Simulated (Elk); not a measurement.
# Does BaFeO3 carry moments in Elk?

Wanted: the moments of BaFeO3 and the energy gained by spin polarisation.

Method: PBE; all-electron APW+lo, Dirac cores, scalar-relativistic bands, in Elk 11.2.3 (patched build).

The database entry behind the starting cell differs from later determinations by our own check (an axis about 1.3 % long against later determinations), so it need not match the best structure at ambient conditions.

### Step 1. The structure

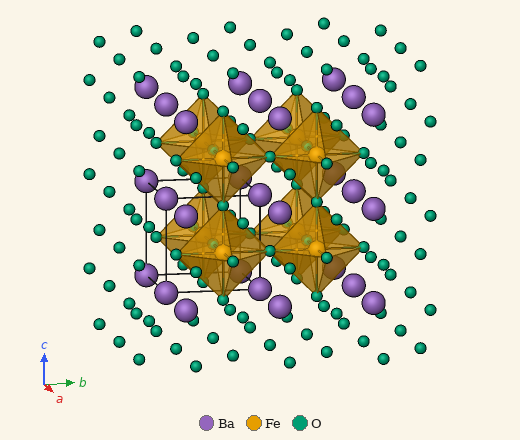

The starting structure, seen slightly off an axis (barium purple, iron orange, oxygen teal). 2×2×2 cells are drawn. Some periodic images of atoms are drawn too.

### Step 2. Start 1: ferro +

The parallel start comes first: it fits the smallest cell, keeps the most symmetry and shows whether parallel moments form.

Moments are seeded by fields in the spheres (the last three columns under atoms), set against the wanted direction and reduced each loop.

Contents of elk.in:

```
tasks
  0
  33
  73

xctype
  20

reducebf
  0.6

epsengy
  1e-05

maxscl
  100

rgkmax
  7.0

nempty
  12

swidth
  0.003

lmaxi
  3

spinpol
  .true.

sppath
  './'

avec
  7.59669902100 0.00000000000 0.00000000000
  0.00000000000 7.59669902100 0.00000000000
  0.00000000000 0.00000000000 7.59669902100

atoms
  3
  'Ba.in'
  1
  0.0000000000 0.0000000000 0.0000000000   0.000000 0.000000 0.000000
  'Fe.in'
  1
  0.5000000000 0.5000000000 0.5000000000   0.000000 0.000000 -0.300000
  'O.in'
  3
  0.5000000000 0.5000000000 0.0000000000   0.000000 0.000000 0.000000
  0.0000000000 0.5000000000 0.5000000000   0.000000 0.000000 0.000000
  0.5000000000 0.0000000000 0.5000000000   0.000000 0.000000 0.000000

ngridk
  6 6 6

plot3d
  0 0 0
  1 0 0
  0 1 0
  0 0 1
  21 21 21
```

Launch:

```sh
$ OMP_NUM_THREADS=4 elk
```

Numbers of over 12 decimals in the logs are rounded to 6 here.

What it wrote:

```text
┌─────────────────────────┐
│ Elk code version 11.2.3 │
└─────────────────────────┘

All units are atomic (Hartree, Bohr, etc.)

┌─────────────────────────────────────────────────┐
│ Ground-state run starting from atomic densities │
└─────────────────────────────────────────────────┘

Lattice vectors :
   7.596699021       0.000000000       0.000000000
   0.000000000       7.596699021       0.000000000
   0.000000000       0.000000000       7.596699021

Reciprocal lattice vectors :
  0.8270941484       0.000000000       0.000000000
   0.000000000      0.8270941484       0.000000000
   0.000000000       0.000000000      0.8270941484

Unit cell volume      :    438.4042548
Brillouin zone volume :   0.5658024774

Muffin-tin inner radius fraction :   0.1000000000E-01

Nuclei treated as point charges

Species : 1 (Ba)
 parameters loaded from : Ba.in
 name : barium
 nuclear charge    :   -56.00000000
 electronic charge :    56.00000000
 atomic mass :    250331.8071
 muffin-tin radius :    2.800000000
 number of radial points in muffin-tin :   1393
 inner part over the whole radius :   0.9950032293E-02
 number on inner part of muffin-tin    :    996
 approximate nuclear radius :   0.9171481901E-04
 number of mesh points to nuclear radius :    504
 atomic positions (lattice), magnetic fields (Cartesian) :
  1 :   0.00000000  0.00000000  0.00000000    0.00000000  0.00000000  0.00000000

Species : 2 (Fe)
 parameters loaded from : Fe.in
 name : iron
 nuclear charge    :   -26.00000000
 electronic charge :    26.00000000
 atomic mass :    101799.2075
 muffin-tin radius :    2.141914006
 number of radial points in muffin-tin :    993
 inner part over the whole radius :   0.9919286542E-02
 number on inner part of muffin-tin    :    698
 approximate nuclear radius :   0.7160107270E-04
 number of mesh points to nuclear radius :    334
 atomic positions (lattice), magnetic fields (Cartesian) :
  1 :   0.50000000  0.50000000  0.50000000    0.00000000  0.00000000 -0.30000000

Species : 3 (O)
 parameters loaded from : O.in
 name : oxygen
 nuclear charge    :   -8.000000000
 electronic charge :    8.000000000
 atomic mass :    29165.12205
 muffin-tin radius :    1.606435505
 number of radial points in muffin-tin :    593
 inner part over the whole radius :   0.9821042156E-02
 number on inner part of muffin-tin    :    406
 approximate nuclear radius :   0.5115538663E-04
 number of mesh points to nuclear radius :    174
 atomic positions (lattice), magnetic fields (Cartesian) :
  1 :   0.50000000  0.50000000  0.00000000    0.00000000  0.00000000  0.00000000
  2 :   0.00000000  0.50000000  0.50000000    0.00000000  0.00000000  0.00000000
  3 :   0.50000000  0.00000000  0.50000000    0.00000000  0.00000000  0.00000000

Total number of atoms per unit cell :    5
Total muffin-tin volume :    185.2095994
 ratio of muffin-tin to unit cell volume :   0.4224630518

Spin treatment :
 spin-polarised
 global magnetic field (Cartesian) :    0.000000000       0.000000000       0.000000000
 collinear magnetisation in z-direction

Number of Bravais lattice symmetries :   48
Number of crystal symmetries         :   48
Crystal has inversion symmetry
Real symmetric eigensolver will be used

k-point grid :      6     6     6
k-point offset :    0.000000000       0.000000000       0.000000000
k-point set is reduced with full crystal symmetry group
Total number of k-points :       20

Muffin-tin radius times maximum |G+k| :    7.000000000
 using average radius
Maximum |G+k| for APW functions       :    3.585617181
Maximum (1/2)|G+k|²                   :    6.428325284
Maximum |G| for potential and density :    12.00000000
Constant for pseudocharge density :    8
 order of it for each species :   15  15  15
 order of it for pair densities of each species (exact exchange by exxq0 0: 15) :   15  12   5
Radial integration step length :    1

G-vector grid sizes :     30    30    30
Number of G-vectors :    12893

Maximum angular momentum used for
 APW functions            :    8
 outer part of muffin-tin :    6
 inner part of muffin-tin :    3

Total nuclear charge    :   -106.0000000
Total core charge       :    52.00000000
Total valence charge    :    54.00000000
Total excess charge     :    0.000000000
Total electronic charge :    106.0000000

Effective Wigner radius, rₛ :   0.9957724243

Number of empty states         :     60
Total number of valence states :    176
Total number of core states    :     52

Third-order local-orbitals added for an l without core states : T
Total number of local-orbitals :     65

Exchange-correlation functional :     20     0     0
 Perdew-Burke-Ernzerhof, Phys. Rev. Lett. 77, 3865 (1996)
 gradient requirement :    1
 generalised gradient approximation (GGA)

Smearing type :    3
 Fermi-Dirac
Smearing width :   0.3000000000E-02
Effective electronic temperature (K) :    947.3250744

Mixing type :    3
 Broyden mixing, J. Phys. A: Math. Gen. 17, L317 (1984)

Kohn-Sham potential initialised from atomic data

┌──────────────────────────────┐
│ Self-consistent loop started │
└──────────────────────────────┘

┌─────────────────┐
│ Loop number : 1 │
└─────────────────┘

Energies :
 Fermi                       :     0.142541
 sum of occupied eigenvalues :     -5867.5843050207
 electron kinetic            :      10197.286118541
 core electron kinetic       :      9748.5345756472
 Coulomb                     :     -19556.095677615
 Coulomb potential           :     -15703.211872753
 nuclear-nuclear             :     -1027.0915150280
 electron-nuclear            :     -21375.637081662
 Hartree                     :      2846.6329190748
 Madelung                    :     -11704.489741239
 xc potential                :     -361.47023246570
 xc effective B-field        :    -0.284030
 external B-field            :      0.000000
 exchange                    :     -274.71640771727
 correlation                 :     -5.050162
 electron entropic           :    -0.71378597803610E-03
 total energy                :     -9638.5768422716
 (external B-field energy excluded from total)

Density of states at Fermi energy :    22.56501933
 (states/Hartree/unit cell)

Estimated indirect band gap :   0.7183082882E-02
 from k-point 16 to k-point 4
Estimated direct band gap   :   0.1134666373E-01
 at k-point 3

Charges :
 core                        :    52.00000000
 valence                     :    54.00000000
 interstitial                :    6.612128052
 muffin-tins (core leakage)
  species : 1 (Ba)
   atom 1                    :    53.61484325     (  0.5191472809E-05)
  species : 2 (Fe)
   atom 1                    :    22.87541659     ( -0.2192826773E-06)
  species : 3 (O)
[...]
species : 2 (Fe)
   atom 1                    :    3.596634067
  species : 3 (O)
   atom 1                    :   0.5172850947E-01
   atom 2                    :   0.5172850947E-01
   atom 3                    :   0.5172850947E-01
 total in muffin-tins        :    3.759754330
 total moment                :    3.978252022

┌─────────────────┐
│ Loop number : 2 │
└─────────────────┘

Energies :
 Fermi                       :     0.138580
 sum of occupied eigenvalues :     -5867.5974191276
 electron kinetic            :      10195.411873891
 core electron kinetic       :      9747.2951170168
 Coulomb                     :     -19556.375015409
 Coulomb potential           :     -15702.940092242
 nuclear-nuclear             :     -1027.0915150280
 electron-nuclear            :     -21376.463231521
 Hartree                     :      2847.1797311392
 Madelung                    :     -11704.904969288
 xc potential                :     -359.87824589767
 xc effective B-field        :    -0.284139
 external B-field            :      0.000000
 exchange                    :     -274.72076668883
 correlation                 :     -5.051005
 electron entropic           :    -0.69879522720715E-03
 total energy                :     -9640.7356123767
 (external B-field energy excluded from total)

Density of states at Fermi energy :    22.03867643
 (states/Hartree/unit cell)

Estimated indirect band gap :   0.7227843927E-02
 from k-point 16 to k-point 4
Estimated direct band gap   :   0.1144551183E-01
 at k-point 3

Charges :
 core                        :    52.00000000
 valence                     :    54.00000000
 interstitial                :    6.623708572
 muffin-tins (core leakage)
  species : 1 (Ba)
   atom 1                    :    53.61888289     (  0.5188756248E-05)
  species : 2 (Fe)
   atom 1                    :    22.91641509     ( -0.2192825175E-06)
  species : 3 (O)
   atom 1                    :    7.613664481     ( -0.1718989617E-06)
   atom 2                    :    7.613664481     ( -0.1718989617E-06)
   atom 3                    :    7.613664481     ( -0.1718989617E-06)
 total in muffin-tins        :    99.37629143
 total calculated charge     :    105.9995463
 total charge                :    106.0000000
 error                       :   0.4536949982E-03

Moments :
 interstitial                :   0.2135316859
 muffin-tins
  species : 1 (Ba)
   atom 1                    :   0.7966489095E-02
  species : 2 (Fe)
   atom 1                    :    3.597916159
  species : 3 (O)
   atom 1                    :   0.5303710536E-01
   atom 2                    :   0.5303710536E-01
   atom 3                    :   0.5303710536E-01
 total in muffin-tins        :    3.764993965
 total moment                :    3.978525651

RMS change in Kohn-Sham potential (target) :    2.708637076     (  0.1000000000E-05)
Absolute change in total energy (target)   :    2.158770105     (  0.1000000000E-04)

[... loops 3 to 19 left out ...]

┌──────────────────┐
│ Loop number : 20 │
└──────────────────┘

Energies :
 Fermi                       :     0.243822
 sum of occupied eigenvalues :     -5853.5332787574
 electron kinetic            :      10203.406854989
 core electron kinetic       :      9748.0547380023
 Coulomb                     :     -19561.564598323
 Coulomb potential           :     -15692.338957561
 nuclear-nuclear             :     -1027.0915150280
 electron-nuclear            :     -21397.113672403
 Hartree                     :      2862.6405891079
 Madelung                    :     -11715.395119542
 xc potential                :     -364.38369031033
 xc effective B-field        :    -0.217486
 external B-field            :      0.000000
 exchange                    :     -274.81706882733
 correlation                 :     -5.077900
 electron entropic           :    -0.10585283278336E-02
 total energy                :     -9638.0537702400
 (external B-field energy excluded from total)

Density of states at Fermi energy :    34.52987435
 (states/Hartree/unit cell)

Estimated indirect band gap :   0.1150435074E-01
 from k-point 4 to k-point 7
Estimated direct band gap   :   0.1600702460E-01
 at k-point 5

Charges :
 core                        :    52.00000000
 valence                     :    54.00000000
 interstitial                :    6.799056306
 muffin-tins (core leakage)
  species : 1 (Ba)
   atom 1                    :    53.76126368     (  0.5076047856E-05)
  species : 2 (Fe)
   atom 1                    :    24.15550484     ( -0.2192837449E-06)
  species : 3 (O)
   atom 1                    :    7.094725056     ( -0.1695626644E-06)
   atom 2                    :    7.094725056     ( -0.1695626644E-06)
   atom 3                    :    7.094725056     ( -0.1695626644E-06)
 total in muffin-tins        :    99.20094369
 total calculated charge     :    105.9996863
 total charge                :    106.0000000
 error                       :   0.3136886229E-03

Moments :
 interstitial                :   0.1573644707
 muffin-tins
  species : 1 (Ba)
   atom 1                    :   0.1626835457E-01
  species : 2 (Fe)
   atom 1                    :    3.162904706
  species : 3 (O)
   atom 1                    :   0.1713384765
   atom 2                    :   0.1713384765
   atom 3                    :   0.1713384765
 total in muffin-tins        :    3.693188490
 total moment                :    3.850552960

RMS change in Kohn-Sham potential (target) :   0.1454395330E-06 (  0.1000000000E-05)
Absolute change in total energy (target)   :   0.4049270501E-05 (  0.1000000000E-04)

Convergence targets achieved

┌──────────────────┐
│ Loop number : 21 │
└──────────────────┘

Energies :
 Fermi                       :     0.243822
 sum of occupied eigenvalues :     -5853.5332758496
 electron kinetic            :      10203.406852138
 core electron kinetic       :      9748.0547367154
 Coulomb                     :     -19561.564594513
 Coulomb potential           :     -15692.338957934
 nuclear-nuclear             :     -1027.0915150280
 electron-nuclear            :     -21397.113664542
 Hartree                     :      2862.6405850568
 Madelung                    :     -11715.395115546
 xc potential                :     -364.38368526426
 xc effective B-field        :    -0.217485
 external B-field            :      0.000000
 exchange                    :     -274.81706802527
 correlation                 :     -5.077900
 electron entropic           :    -0.10585300546818E-02
 total energy                :     -9638.0537685273
 (external B-field energy excluded from total)

Density of states at Fermi energy :    34.52991220
 (states/Hartree/unit cell)

Estimated indirect band gap :   0.1150378758E-01
 from k-point 4 to k-point 7
Estimated direct band gap   :   0.1600683976E-01
 at k-point 5

Charges :
 core                        :    52.00000000
 valence                     :    54.00000000
 interstitial                :    6.799056015
 muffin-tins (core leakage)
  species : 1 (Ba)
   atom 1                    :    53.76126364     (  0.5076048026E-05)
  species : 2 (Fe)
   atom 1                    :    24.15550504     ( -0.2192831872E-06)
  species : 3 (O)
   atom 1                    :    7.094725102     ( -0.1695633687E-06)
   atom 2                    :    7.094725102     ( -0.1695633687E-06)
   atom 3                    :    7.094725102     ( -0.1695633687E-06)
 total in muffin-tins        :    99.20094399
 total calculated charge     :    105.9996863
 total charge                :    106.0000000
 error                       :   0.3136887909E-03

Moments :
 interstitial                :   0.1573642879
 muffin-tins
  species : 1 (Ba)
   atom 1                    :   0.1626825873E-01
  species : 2 (Fe)
   atom 1                    :    3.162895707
  species : 3 (O)
   atom 1                    :   0.1713403423
   atom 2                    :   0.1713403423
   atom 3                    :   0.1713403423
 total in muffin-tins        :    3.693184992
 total moment                :    3.850549280

┌──────────────────────────────┐
│ Self-consistent loop stopped │
└──────────────────────────────┘

Wrote STATE.OUT
```

Wall time 2.1 min (4 threads of Arm Neoverse V2, shared host); peak memory 0.5 GiB; 8.1 min of CPU time.

Spin moment in the muffin-tin sphere by atom:

| atom | spin moment in the muffin-tin sphere (μB) |
| --- | --- |
| Ba1 | 0.02 |
| Fe2 | 3.16 |
| O3 | 0.17 |
| O4 | 0.17 |
| O5 | 0.17 |

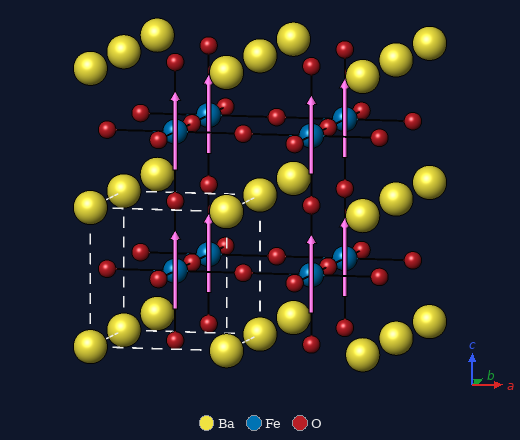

Spin moment in the muffin-tin sphere as arrows, the longest 3.16 μB. Up and down stand for the sign. Arrows give size and sign along the axis of quantisation, drawn up and down the page. 2×2×2 cells are drawn. Some periodic images of atoms are drawn too.

Numbers from this step:

```yaml
density_of_states_at_the_fermi_level: 1.269 states/eV/cell
moment_between_the_spheres: 0.1574 μB
magnetization: 3.851 μB
final_state: ferromagnetic
```

After 21 cycles the largest moment stands at 3.16 μB.

(Continued in part 2 of 3.)

[Logs and program files are shortened in this print: banners, set-up blocks, solver, clock and traceback lines can be left out without a mark of their own.]

[Logs are printed without paths, hosts, clocks, repeated set-up lines and the standing remarks that a program may print on its own settings, such as how far it seeks lower states.]

[Hosts, paths, dates, database ids (printed as entryN), source tags and the programs' standing remarks are cut or masked in the printed files.]

[Where a cell is said to come from a database of computed structures, the database is the Materials Project.]
